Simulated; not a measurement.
# Tc of BaSi2 (P-3m1) from its phonons

Wanted: λ, ω_log and Tc of BaSi2 (P-3m1). The cell shown first is a relaxed one, from steps not shown here.

Calculated with an electronic-structure code; DFT PBEsol, scalar-relativistic, plane waves, PAW.

## Step 1: The cell after earlier relaxation steps

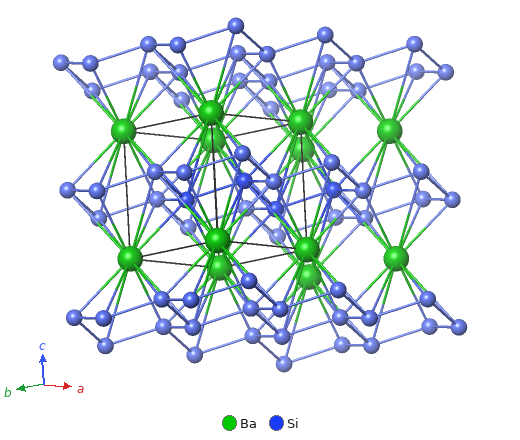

The cell as given, from a free direction (barium green, silicon blue). 2×1×1 cells are drawn. Some periodic images of atoms are drawn too.

## Step 2: Coupling and resistivity: q 3×3×1, k 6×6×4, scattering 12×12×8

The run that gives the couplings also evaluates McMillan's and Allen and Dynes's formulas and, where asked, the Eliashberg equations, over a range of μ*.

File input.yaml:

```yaml
crystal:
  lattice:
    - [4.0299210501, 0.0, 0.0]
    - [-2.014960525, 3.4900140046, 0.0]
    - [0.0, 0.0, 5.2285482099]
  atoms:
    - { symbol: Ba, position: [0.0, 0.0, 0.0] }
    - { symbol: Si, position: [0.3333333333, 0.6666666667, 0.4372452225] }
    - { symbol: Si, position: [0.6666666667, 0.3333333333, 0.5627547775] }
kpoints:
  mp_grid: { grid: [6, 6, 4] }
hamiltonian:
  xc: pbesol
scf:
  occupations: { method: methfessel_paxton, width: 0.2 }
output:
  eigenvalues: true
phonons:
  method: dfpt
  qmesh: [3, 3, 1]
  temperatures: { t_max: 1000, t_step: 50 }
  qpath:
    path:
      - [[0.0, 0.0, 0.0], [0.5, 0.0, 0.0], [0.33333333, 0.33333333, 0.0], [0.0, 0.0, 0.0], [0.0, 0.0, 0.5], [0.5, 0.0, 0.5], [0.33333333, 0.33333333, 0.5], [0.0, 0.0, 0.5]]
      - [[0.5, 0.0, 0.5], [0.5, 0.0, 0.0]]
      - [[0.33333333, 0.33333333, 0.5], [0.33333333, 0.33333333, 0.0]]
    npoints: 10
  electrical_resistivity:
    mesh: [12, 12, 8]
    temperatures: [20.0, 50.0, 80.0, 100.0, 150.0, 200.0, 273.0, 300.0, 400.0, 500.0, 600.0, 800.0]
  superconductivity: { mesh: [12, 12, 8] }
```

Command:

```bash
dft run input.yaml --threads 8 --pin off --max-ram 16384MiB --backend cpu --events-out ev --progress --plain --runs-dir out
```

Numbers of over 12 decimals in the logs are rounded to 6 here.

Output:

```text
Engine: dft, x86_64-unknown-linux-gnu
Pseudopotentials: kind: paw
Pseudopotential: Ba, paw, valence charge 10, recommended cutoff 420 eV (normal), Ba.paw
Pseudopotential: Si, paw, valence charge 4, recommended cutoff 420 eV (normal), Si.paw
Functional definition: PBEsol
  exchange = pbesol_x
  correlation = pbesol_c
Crystal: 3 atoms, lattice volume = 73.537 Å³
Basis set: ecut = 420 eV, 1421 PW (Γ), exchange–correlation on 54×54×72 points (8 copies of the dense FFT grid, shifted against one another)
Bands: 13, of which v1, the nominal top of the filled ones, is band 9 counted from 1 (8 counted from 0)
Symmetry: 12 space group operations
k-points: 24 of 144
Non-local potential: Ba, projectors of the file, l = 0: 3, l = 1: 2, l = 2: 2, l = 3: 2
Non-local potential: Si, projectors of the file, l = 0: 2, l = 1: 2, l = 2: 2
PAW form: soft (Blöchl's): semilocal exchange-correlation on the pseudo side does not see the compensation charge
PAW frozen core: Ba, regenerated for the run's functional, and the local potential with it (the file was generated under x = pbe(κ = 0.804, μ = 0.219515), c = pbe(β = 0.066725))
PAW frozen core: Si, regenerated for the run's functional, and the local potential with it (the file was generated under x = pbe(κ = 0.804, μ = 0.219515), c = pbe(β = 0.066725))
PAW one-centre angular grid: Ba, 194 points (default); XC on 64 Gauss nodes
PAW one-centre angular grid: Si, 110 points (default); XC on 64 Gauss nodes
Initial density: superposition of atomic densities (neutral atoms: chi_scale 0, normalization atom), corrected by the library's trained network
Initial wavefunctions: pseudopotential atomic-orbital guess
Functional: x = pbesol(κ = 0.804, μ = 0.123457), c = pbesol(β = 0.046)
SCF iter   1: F=—  HF=-7106.924104 eV  |F-HF|=—  |Δ(HF+E_count)|=         —  Δρ=3.54e-3  dr2=2.02e-2  ethr=1.77e-3  ⟨swp⟩=6.0  Hψ=2047  notcnv=0
preconditioner: auto → none  [metal: Δε(μ)=0.064 eV  Ē_g=9.925 eV  σ=0.200 eV  W_gap=0.27  n_scr=8 (ndim 8)  ℏωp=17.3 eV  f_vac=0.000  D(μ)=1.05/eV (n_scr^D=2)  sad-step TF]
SCF iter   2: F=—  HF=-7106.920359 eV  |F-HF|=—  |Δ(HF+E_count)|=   3.75e-3  S|Δr|=    0.00e0  Δρ=2.20e-3  dr2=8.02e-3  ethr=1.12e-4  ⟨swp⟩=1.0  Hψ=504  notcnv=0
SCF iter   3: F=—  HF=-7106.918443 eV  |F-HF|=—  |Δ(HF+E_count)|=   1.92e-3  S|Δr|=    0.00e0  Δρ=3.41e-4  dr2=1.31e-4  ethr=4.45e-5  ⟨swp⟩=2.0  Hψ=422  notcnv=0
SCF iter   4: F=—  HF=-7106.918390 eV  |F-HF|=—  |Δ(HF+E_count)|=   5.31e-5  S|Δr|=    0.00e0  Δρ=1.00e-4  dr2=4.50e-6  ethr=7.26e-7  ⟨swp⟩=2.2  Hψ=533  notcnv=0
SCF iter   5: F=—  HF=-7106.918390 eV  |F-HF|=—  |Δ(HF+E_count)|=   8.89e-7  S|Δr|=    0.00e0  Δρ=2.06e-5  dr2=5.37e-7  ethr=2.50e-8  ⟨swp⟩=2.0  Hψ=509  notcnv=0
SCF iter   6: F=—  HF=-7106.918388 eV  |F-HF|=—  |Δ(HF+E_count)|=   2.90e-6  S|Δr|=    0.00e0  Δρ=8.86e-6  dr2=2.15e-7  ethr=2.98e-9  ⟨swp⟩=2.0  Hψ=508  notcnv=0
SCF iter   7: F=—  HF=-7106.918387 eV  |F-HF|=—  |Δ(HF+E_count)|=   6.26e-8  S|Δr|=    0.00e0  Δρ=1.28e-6  dr2=1.22e-9  ethr=1.19e-9  ⟨swp⟩=2.1  Hψ=401  notcnv=0
SCF iter   8: F=—  HF=-7106.918387 eV  |F-HF|=—  |Δ(HF+E_count)|=  3.37e-11  S|Δr|=    0.00e0  Δρ=1.50e-7  dr2=1.81e-11  ethr=6.77e-12  ⟨swp⟩=2.0  Hψ=530  notcnv=0
SCF iter   9: F=-7106.918387 eV  HF=-7106.918387 eV  |F-HF|=9.09e-13  |Δ(HF+E_count)|=  8.19e-12  S|Δr|=    0.00e0  Δρ=1.91e-8  dr2=1.39e-13  ethr=1.00e-12  ⟨swp⟩=5.0  Hψ=1271  notcnv=0
SCF 1 converged in 9 iterations: F = -7106.918387 eV  dr2 = 1.39e-13
[...]
phonons: the bands overlap, so this run is a metal and interpolates without the dipole-dipole term. If the crystal is really an insulator or semiconductor, its LO-TO splitting is missing
NSCF: frozen V_eff on 24 k-points
NSCF: frozen V_eff on 47 k-points
[...]
mean free path at 200 K (of a tensor a third of its trace): 13.8 nm by what each carries, 12.7 by the Fermi surface alone
  mean free path at 273 K (of a tensor a third of its trace): 9.40 nm by what each carries, 8.68 by the Fermi surface alone
  mean free path at 300 K (of a tensor a third of its trace): 8.41 nm by what each carries, 7.78 by the Fermi surface alone
  mean free path at 400 K (of a tensor a third of its trace): 6.14 nm by what each carries, 5.68 by the Fermi surface alone
  mean free path at 500 K (of a tensor a third of its trace): 4.86 nm by what each carries, 4.50 by the Fermi surface alone
  mean free path at 600 K (of a tensor a third of its trace): 4.04 nm by what each carries, 3.73 by the Fermi surface alone
  mean free path at 800 K (of a tensor a third of its trace): 3.02 nm by what each carries, 2.79 by the Fermi surface alone
  the resistivity times a path that all electrons share, by the Fermi surface of the deck's mesh alone (a third of the trace): 2.361e-15 Ω·m²
  not converged in the mesh (λ; λ_tr; the resistivity at 20 K by 41.03 %; the resistivity at 50 K by 49.43 %; the resistivity at 80 K by 38.91 %; the resistivity at 100 K by 39.59 %; the resistivity at 150 K by 39.62 %; the resistivity at 200 K by 35.92 %; the resistivity at 273 K by 32.16 %; the resistivity at 300 K by 36.27 %; the resistivity at 400 K by 32.11 %; the resistivity at 500 K by 32.79 %; the resistivity [...]
  vibrations of 9 cells: unjudged by the run; compare a larger repeat
  the changes of the potential over all sites missed a rigid shift's by 0.00 % (the site terms' by 0.01 %)
  between the force constants' wavevectors the phonons are obtained by Fourier interpolation alone: along a vector of fewer than three repeats the shortest translation of the supercell is 5.229 Å, and under 7.500 Å the phonon self-energy is left out by default: enlarge phonons.supercell (under dfpt, phonons.qmesh)
--- Superconductivity: potentials and phonons of a 3×3×1 supercell ---
           mesh         λ    ħω_log (meV)  μ* declared at (meV)
        12×12×8    0.3704          18.963               25.523
          6×6×4    0.2845          19.340               25.810
  λ by the species' shares of the modes' patterns: Ba 0.1168, Si 0.2536
  with the Fermi level up to 50.8 meV (the hardest mode) off, states and modes as they are: density of states 0.4562 to 1.0262 /eV of one spin and cell, λ 0.3620 to 0.6744
  transition temperature on the deck's mesh (K), isotropic and anisotropic, restricted to the Fermi surface (FSR) and over the full bandwidth (FBW), and the last with the density of states resolved in a narrower window:
        μ*   McMillan   Allen–Dynes      iso. FSR      iso. FBW    aniso. FSR    aniso. FBW  narrow window
      0.08      0.972         0.988         0.845         0.862         0.917         0.942          0.941
      0.10      0.577         0.586         0.484         0.492         0.545         0.557          0.557
      0.12      0.306         0.310         0.250         0.253         0.298         0.303          0.303
      0.13      0.210         0.213         0.171         0.172         0.212         0.215          0.215
      0.14      0.138         0.140         0.112         0.113         0.147         0.149          0.149
      0.16      0.050         0.050    none_found    none_found    none_found    none_found     none_found
      0.20      0.002         0.002    none_found    none_found    none_found    none_found     none_found
  none_found: no transition down to 0.1 K
  isotope coefficients −∂ln Tc/∂ln M under μ* = 0.13, the force constants as they are, of the isotropic transitions restricted to the Fermi surface and over the full bandwidth: Ba 0.197 and 0.202, Si -0.034 and -0.025
  gaps at the Fermi level over the full bandwidth under μ* = 0.1, 0.139 K: 0.044 to 0.105 meV
  gaps at the Fermi level over the full bandwidth under μ* = 0.13, 0.054 K: 0.014 to 0.042 meV
  not converged in the mesh (λ, the transition temperature): between neighbouring meshes, the two finest first, λ moves by 23.19 % and the anisotropic transition temperature over the full bandwidth at μ* = 0.13 by (not known); converged means that the two finest part by at most 2.00 % and 5.00 %
  vibrations of 9 cells: unjudged by the run; compare a larger repeat
  the changes of the potential over all sites missed a rigid shift's by 0.00 % (the site terms' by 0.01 %)
  between the force constants' wavevectors the phonons are obtained by Fourier interpolation alone: along a vector of fewer than three repeats the shortest translation of the supercell is 5.229 Å, and under 7.500 Å the phonon self-energy is left out by default: enlarge phonons.supercell (under dfpt, phonons.qmesh)
[key lines of the parts left out:]
SCF converged after 9 iterations
Free energy (F): -7106.918387 eV
Fermi energy:    8.932507 eV
```

Elapsed: 31 s, on 8 threads of Intel Xeon Platinum 8488C (Sapphire Rapids), shared host; peak memory 0.88 GiB; 3.3 min of CPU time.

In the SCF lines HF is the Harris–Foulkes energy and dr2 the Hartree energy of the density residual, in eV; the loop may stop once dr2 is under the threshold and the program's other checks hold. Hψ counts applications of the Hamiltonian.

Numbers from this step:

```yaml
volume_per_atom: 24.51 Å³
metallic_on_mesh: yes
gap_on_the_k_mesh: 0 eV
zero_point_energy: 0.1100 eV/cell
share_of_imaginary_modes_in_the_plain_interpolation_between_solved_wavevectors: 0
highest_frequency_solved_or_plainly_interpolated: 409.5 cm⁻¹
debye_temperature_second_moment: 423 K
resistivity_at_300_k: 31.18 μΩ cm, mean of the axes
coupling_constant_lambda: 0.3704
density_of_states_at_the_fermi_level: 0.4738 states/eV a spin and cell
log_mean_phonon_energy_omega_log: 18.96 meV
transport_coupling_constant_lambda_tr: 0.3686, 0.3686, 0.4068 (xx, yy, zz)
drude_plasma_energy: 3.977, 3.977, 3.335 eV (xx, yy, zz)
resistivity_times_mean_free_path: 22.18, 22.18, 26.47 × 10⁻¹⁶ Ω m² (xx, yy, zz)
second_moment_phonon_energy_omega: 25.52 meV
```

An empty cell: under 1 mK by a formula, or no transition down to the floor of the Eliashberg search. Transition temperatures:

```csv
μ*,McMillan Tc (K),Allen–Dynes Tc (K),isotropic Fermi-surface Tc (K),isotropic full bandwidth Tc (K),anisotropic Fermi-surface Tc (K),anisotropic full bandwidth Tc (K),anisotropic narrow window Tc (K)
0.08,0.972,0.988,0.845,0.862,0.917,0.942,0.941
0.1,0.577,0.586,0.484,0.492,0.545,0.557,0.557
0.12,0.306,0.31,0.25,0.253,0.298,0.303,0.303
0.13,0.21,0.213,0.171,0.172,0.212,0.215,0.215
0.14,0.138,0.14,0.112,0.113,0.147,0.149,0.149
0.16,0.0499,0.0505,-,-,-,-,-
0.2,0.00195,0.00196,-,-,-,-,-
```

The Eliashberg function α²F has structure finer than the step of the table below, so its rows give means over 5 meV, whole bins alone (the curve runs from 0.198 to 50.6 meV). Peaks (meV: height): α²F 10.9: 0.172, 22.4: 0.791, 28.8: 0.534, 47.4: 0.561; α²F tr 10.9: 0.183, 22.4: 0.784, 28.8: 0.434, 47.4: 0.602.

Table of Eliashberg function α²F by phonon energy; means over each step:

```csv
phonon energy (meV),α²F,α²F tr
5,0.0195,0.0256
10,0.0824,0.0918
15,0.00404,0.00445
20,0.258,0.248
25,0.0656,0.0643
30,0.112,0.0972
35,0.0442,0.0427
40,0.0447,0.0443
45,0.106,0.113
```

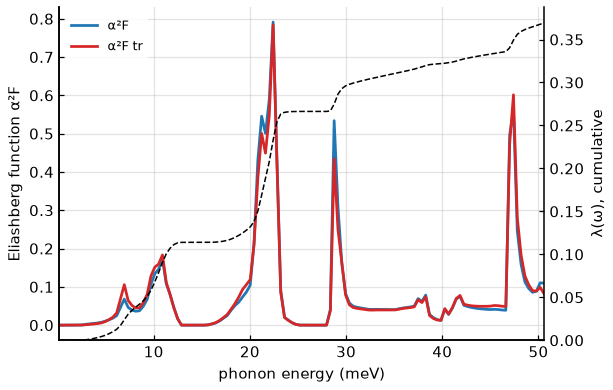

Eliashberg function α²F, plotted against phonon energy. The dashed line is the running λ.

The Eliashberg function α²F has structure finer than the step of the table below, so its rows give means over 2.5 meV, whole bins alone (the curve runs from 0.198 to 50.6 meV). Peaks (meV: height): α²F 10.91: 0.172, 22.41: 0.791, 28.76: 0.534, 47.40: 0.561; Ba 6.94: 0.0557, 10.91: 0.153, 22.41: 0.125; Si 22.41: 0.666, 28.76: 0.520, 47.40: 0.561.

The Eliashberg function α²F by phonon energy; means over each step:

```csv
phonon energy (meV),α²F,Ba,Si
2.5,0.00136,0.00101,3.5e-4
5.0,0.0126,0.00973,0.00284
7.5,0.0448,0.0374,0.00747
10.0,0.112,0.0995,0.0125
12.5,0.0344,0.0318,0.00257
15.0,6.7e-4,2.6e-5,6.3e-4
17.5,0.0264,0.00289,0.0235
20.0,0.200,0.0150,0.185
22.5,0.422,0.0564,0.366
25.0,0.00396,2.9e-4,0.00368
27.5,0.0478,0.00121,0.0466
30.0,0.154,0.00426,0.150
32.5,0.0423,4.7e-4,0.0418
35.0,0.0420,3.3e-4,0.0417
37.5,0.0561,3.7e-4,0.0557
40.0,0.0279,1.4e-4,0.0277
42.5,0.0541,2.3e-4,0.0539
45.0,0.0413,1.1e-4,0.0411
47.5,0.256,4.5e-4,0.256
```

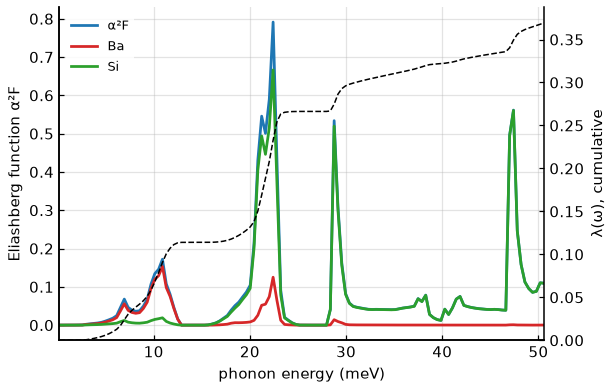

Eliashberg function α²F, plotted against phonon energy. The dashed line is the running λ.

Anisotropic full-bandwidth solution, weighted at the Fermi level. Gaps:

```csv
mu*,T (K),mean gap (meV),5 % (meV),95 % (meV),mean Z
0.1,0.139,0.0811,0.0616,0.0992,1.38
0.1,0.279,0.0771,0.0584,0.0946,1.38
0.1,0.418,0.062,0.0467,0.0764,1.38
0.1,0.501,0.0418,0.0314,0.0517,1.38
0.13,0.0538,0.0305,0.0212,0.0396,1.38
0.13,0.108,0.0289,0.02,0.0376,1.38
0.13,0.161,0.0231,0.0159,0.0303,1.38
0.13,0.194,0.0155,0.0106,0.0204,1.38
```

Table of dTc/da2F by phonon energy:

```csv
phonon energy (meV),dTc/da2F (K/meV)
5,1.39
10,0.816
15,0.574
20,0.439
25,0.353
30,0.292
35,0.248
40,0.214
45,0.188
50,0.167
```

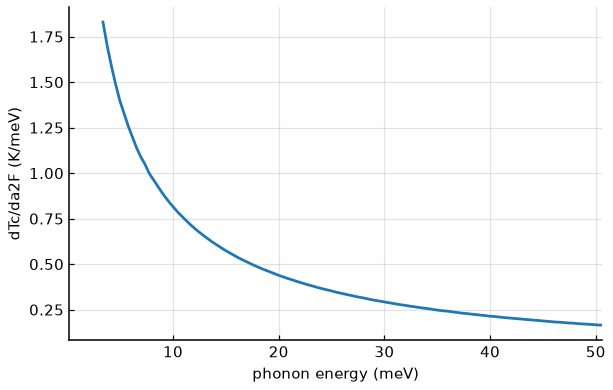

dTc/da2F against phonon energy.

Table of share of the Fermi-level states by lambda of a state:

```csv
lambda of a state,share of the Fermi-level states
0.2500,4.0e-4
0.2600,0
0.2700,0
0.2800,7.0e-4
0.2900,0.0308
0.3000,0.0186
0.3090,0.13
0.3190,0.0263
0.3290,0.0627
0.3390,0.0571
0.3490,0.0726
0.3590,0.0711
0.3690,0.0029
0.3790,5.0e-4
0.3890,0.153
0.3980,0.0358
0.4080,0.110
0.4180,0.0942
0.4280,0.114
0.4380,0.005
0.4480,0.0148
0.4580,0
0.4680,0
0.4770,0
```

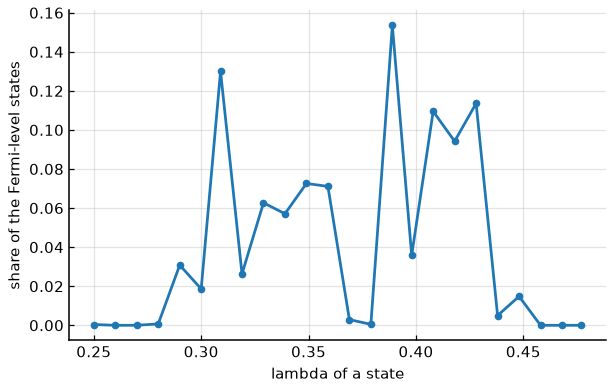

Share of the Fermi-level states against lambda of a state.

## Step 3: Summary of results

```yaml
meshes: q 3×3×1, k 6×6×4, scattering 12×12×8
coupling_constant_lambda: 0.370
log_mean_phonon_energy_omega_log: 19.0 meV
allen_dynes_tc_at_mu_star_0p1: 0.586 K
allen_dynes_tc_at_mu_star_0p13: 0.213 K
anisotropic_eliashberg_tc_at_mu_star_0p1: 0.557 K
anisotropic_eliashberg_tc_at_mu_star_0p13: 0.215 K
```

What this shows: In the last run (PBEsol, q 3×3×1, k 6×6×4, scattering 12×12×8), with λ = 0.37 and ħω_log = 19.0 meV, Tc at μ* = 0.13 is 0.21 K by McMillan's formula, 0.21 K by Allen and Dynes's and 0.21 K by the anisotropic Eliashberg equations. Measured: transition temperature: 6.8 K (Tc from earlier experiment; earlier literature sample of the trigonal phase; quoted in “Enhancing the superconducting transition temperature of BaSi2 by structural tuning”, 2010, arxiv:1011.1351). At μ* = 0.13 the calculation gives 0.21 K, far below it; λ may be underestimated on these meshes, μ* may be smaller, or the pairing may not be by phonons alone. Raising μ* from 0.10 to 0.16 lowers the Allen–Dynes value from 0.59 to 0.051 K. The mean gap at a quarter of Tc gives 2Δ/k_B Tc = 3.29, against 3.53 in weak-coupling theory. The gap spreads from 0.021 to 0.040 meV over nine tenths of the Fermi surface. By the run's own test λ is not converged in the fine mesh: it moves by 23 % between the two finest. The run's transport test calls it not converged in the mesh; ρ(300 K) moves by 36 % in the component that moves most. These meshes are coarse. The q mesh has one point along an axis, so branches along it are rough.  μ* is a typed number, phonons are harmonic, and spin fluctuations are left out; at μ* = 0.13 McMillan's formula turns 1 % in λ into about 9.1 % in Tc.

[Logs are printed without paths, hosts, clocks, repeated set-up lines and the standing remarks that a program may print on its own settings, such as how far it seeks lower states.]

[Hosts, paths, dates, database ids (printed as entryN), source tags and the programs' standing remarks are cut or masked in the printed files.]
